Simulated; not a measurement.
# TeWS (model structure): what the settings do to the optical spectrum, part 2 of 2

Settings are changed, step by step, from a base run on TeWS (model structure). The cell was made here by substitution or stacking, whether or not such a phase is known.

DFT, PBE, plane-wave PAW, default files, scalar-relativistic, independent-particle optical response without local fields.

So far. Step 4 (Line width, 0.03 eV): The static polarisability hardly moves (8.669 to 8.664 Å), the least direct gap stays at 1.54 eV, the onset stays at 1.54 eV and the strongest peak goes from 3.62 to 3.56 eV, at about the same cost. Step 5 (Coarser mesh, 9×9×1): The static polarisability stays at 8.67 Å, the least direct gap stays at 1.54 eV, the onset stays at 1.54 eV and the strongest peak stays at 3.62 eV, in 41 % of the base run's time.

### Step 7. Spin-orbit coupling (continued)

Level of this step: DFT, PBE, plane-wave PAW, default files, with spin-orbit coupling, independent-particle optical response without local fields.

The absorbance of the free sheet has structure finer than the step of the table below, so its rows give means over 0.5 eV, whole bins alone (the curve runs from 0 to 12 eV). Peaks (eV: height): base run 2.15: 14.4, 2.85: 22.9, 3.60: 28.5, 4.55: 20.0, 5.85: 17.4, 9.00: 14.1; spin-orbit coupling 2.95: 19.3, 3.55: 25.1, 4.65: 17.5, 9.00: 13.8.

The runs together. Absorbance of the free sheet against photon energy; means over each step:

```tsv
photon energy (eV)	base run (%)	spin-orbit coupling (%)
0.5	0	0
1.0	0	0.0437
1.5	2.15	3.30
2.0	10.7	9.69
2.5	9.71	12.2
3.0	18.6	17.4
3.5	23.2	21.4
4.0	16.1	16.2
4.5	16.2	16.0
5.0	14.0	15.2
5.5	15.8	15.4
6.0	15.0	14.8
6.5	13.9	14.1
7.0	10.5	10.8
7.5	11.0	11.4
8.0	10.2	10.3
8.5	11.6	11.4
9.0	12.9	13.0
9.5	12.2	12.1
10.0	11.4	11.6
10.5	11.2	11.0
11.0	9.80	9.99
11.5	9.73	9.64
```

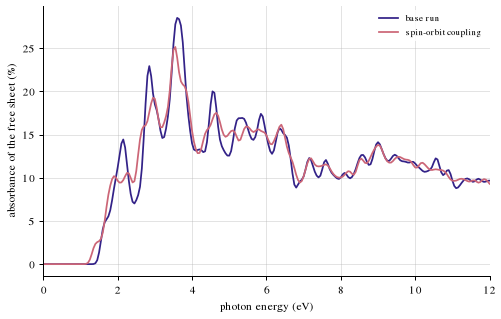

Absorbance of the free sheet, plotted against photon energy.

The static polarisability goes from 8.67 to 8.85 Å, the least direct gap goes from 1.54 to 1.29 eV, the onset goes from 1.54 to 1.29 eV and the strongest peak goes from 3.62 to 3.54 eV, at 6.3 times the base run's time.

### Step 8. Functional LDA

The cell stays as it is, so only the potential changes with the functional.

This step: DFT, LDA, plane-wave PAW, default files, scalar-relativistic, independent-particle optical response without local fields.

input.yaml reads:

```yaml
crystal:
  lattice:
    - [3.3664960631, 2.9e-09, 0.0]
    - [-1.683248034, 2.9154711109, 0.0]
    - [0.0, 0.0, 30.5169985677]
  atoms:
    - { symbol: W, position: [0.0, 0.0, 0.3092705358] }
    - { symbol: Te, position: [0.3333333333, 0.6666666667, 0.3719017568] }
    - { symbol: S, position: [0.3333333333, 0.6666666667, 0.2607971367] }
  periodic: [true, true, false]
kpoints:
  mp_grid: { grid: [9, 9, 1] }
scf:
  occupations: { method: fixed }
hamiltonian:
  xc: lda
  pseudopotentials: { kind: paw }
output:
  optics:
    e_range: [0, 12]
    de: 0.05
    sigma: 0.1
    nscf_kmesh: { grid: [18, 18, 1] }
    bands: { spectra_wanted_up_to: 12 }
```

Command:

```
$ dft run input.yaml --threads 4 --pin off --max-ram 8192MiB --backend cpu --events-out ev --progress --plain --runs-dir out
```

Numbers of over 12 decimals in the logs are rounded to 6 here.

The log of the run:

```text
[...]
Crystal: 3 atoms, lattice volume = 299.522 Å³
Basis set: ecut = 420 eV, 5897 PW (Γ)
Bands: 22, of which v1, the nominal top of the filled ones, is band 18 counted from 1 (17 counted from 0)
[...]
k-points: 12 of 81 (time reversal used)
[...]
SCF 1 converged in 13 iterations: F = -17827.694042 eV  dr2 = 2.99e-12
[...]
SCF converged after 13 iterations
Free energy (F): -17827.694042 eV
[...]
Fermi energy:    -5.233923 eV
[...]
(head of the table of spectra)
# eps_inf(xx yy zz) = 4.647219 4.647219 2.815771
# eps_inf_bands = all
# eps_inf_summed_bands(xx yy zz) = 4.623262 4.623262 2.793209
# eps_inf_completed(xx yy zz) = 4.647219 4.647219 2.815771
# k_sum = mesh_cells
# eps2_relative_error = 0.0009
# eps_inf_relative_error = 0.0038
# f_sum_n_eff(xx yy zz) = 23.277021 23.277021 23.554104 of n_electrons = 36.000000
# f_sum_n_eff_momentum_only(xx yy zz) = 20.169636 20.169636 20.389858
# n_bands = 57
# n_bands_set_by = photon_energy
# valid_up_to_ev = 16.638503
# evaluated_top_ev = 95.700000
# all_electron_strengths = true
# band_completion = completed
# lanczos_steps = 8
# wanted_up_to_ev = 12.000000
# change_inside_cells = 0.0002 (estimated)
```

Wall time 61 s (4 threads of AMD EPYC 7R43, shared host); peak memory 1.4 GiB; 4 min of CPU time.

Numbers from this step:

* static polarisability along x: 8.857 Å
* onset (0.5 % absorbance, or the direct gap if higher): 1.522 eV
* strongest absorbance peak: 3.632 eV
* peak absorbance: 27.55 %
* least direct gap on the mesh: 1.522 eV
* bands summed: 57
* spectra valid up to: 16.64 eV
* program's estimate of the k-sum error in Im epsilon: 0.09 %

The absorbance of the free sheet has structure finer than the step of the table below, so its rows give means over 0.5 eV, whole bins alone (the curve runs from 0 to 12 eV). Peaks (eV: height): base run 2.15: 14.4, 2.85: 22.9, 3.60: 28.5, 4.55: 20.0, 5.85: 17.4, 9.00: 14.1; functional LDA 2.15: 14.2, 2.85: 22.9, 3.65: 27.5, 4.55: 20.1, 5.80: 17.2, 9.00: 13.5.

The runs together. Absorbance of the free sheet against photon energy; means over each step:

```tsv
photon energy (eV)	base run (%)	functional LDA (%)
1.0	0	0
1.5	2.15	2.39
2.0	10.7	10.8
2.5	9.71	10.4
3.0	18.6	19.1
3.5	23.2	23.7
4.0	16.1	15.6
4.5	16.2	16.5
5.0	14.0	14.5
5.5	15.8	15.8
6.0	15.0	14.9
6.5	13.9	12.9
7.0	10.5	11.0
7.5	11.0	10.6
8.0	10.2	10.4
8.5	11.6	11.3
9.0	12.9	12.7
9.5	12.2	12.1
10.0	11.4	11.4
10.5	11.2	11.1
11.0	9.80	9.47
11.5	9.73	9.61
```

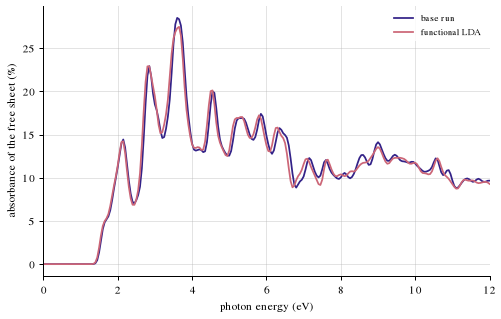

Absorbance of the free sheet, plotted against photon energy.

The static polarisability goes from 8.67 to 8.86 Å, the least direct gap goes from 1.54 to 1.52 eV, the onset goes from 1.54 to 1.52 eV and the strongest peak goes from 3.62 to 3.63 eV, at about the same cost.

### Step 9. Cost and result

Missteps, static runs and runs along another axis are left out of this table.

Times are for 4 threads of AMD EPYC 7R43, shared host. The runs compared:

```tsv
no.	run	onset (0.5 % absorbance, or the direct gap if higher) (eV)	static polarisability along x (Å)	strongest absorbance peak (eV)	time	memory (GiB)
1	spectrum	1.544	8.669	3.616	74 s	1.4
2	line width, 0.03 eV	1.544	8.664	3.565	71 s	1.4
3	coarser mesh, 9×9×1	1.544	8.670	3.616	31 s	1.3
4	spin-orbit coupling	1.285	8.849	3.536	7.8 min	3.2
5	functional LDA	1.522	8.857	3.632	61 s	1.4
```

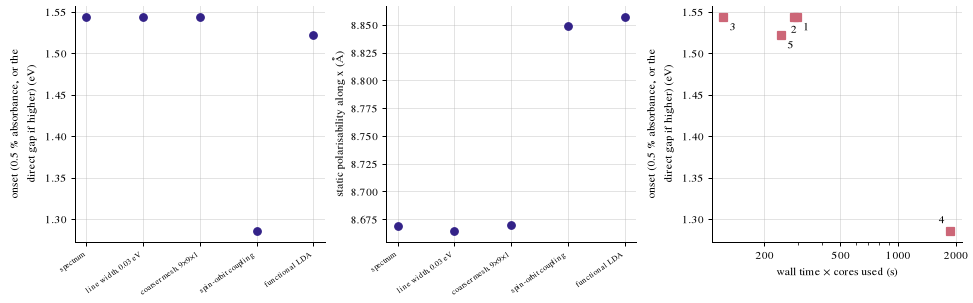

The series as plots; the last panel sets the first result against cost, with the runs numbered as in the table.

### Step 10. Summary of results

```yaml
static_polarisability_along_x: 8.67 Å
onset_0p5_absorbance_or_the_direct_gap_if_higher: 1.54 eV
strongest_absorbance_peak: 3.62 eV
peak_absorbance: 28.6 %
```

The static polarisability, missteps apart, moves most in “functional LDA” (+2 %) and “spin-orbit coupling” (+2 %). It changes by under 1 % in “line width, 0.03 eV” and “coarser mesh, 9×9×1”. Lines 0.1 eV wide carry a tail of absorption under the direct gap, past the threshold already at 1.45 eV. Across the runs of step 9 the onset (0.5 % absorbance, or the direct gap if higher) runs from 1.29 eV (spin-orbit coupling) to 1.54 eV (spectrum), while the wall time spans a factor of 15. Excitons and phonon-assisted transitions are missing, and so are local fields; PBE gaps are as a rule too small, which pulls the onset down and the polarisability up. In the base run ε includes the program's bounded estimate of what the bands above those summed add. Spin-orbit coupling is left out of the base run although heavy atoms are present. In the base run the cell is 30.5 Å high, and the in-plane polarisability is (ε − 1) times that height over 4π; a run in another cell uses its own height.

[Logs are printed without paths, hosts, clocks, repeated set-up lines and the standing remarks that a program may print on its own settings, such as how far it seeks lower states.]

[Hosts, paths, dates, database ids (printed as entryN), source tags and the programs' standing remarks are cut or masked in the printed files.]
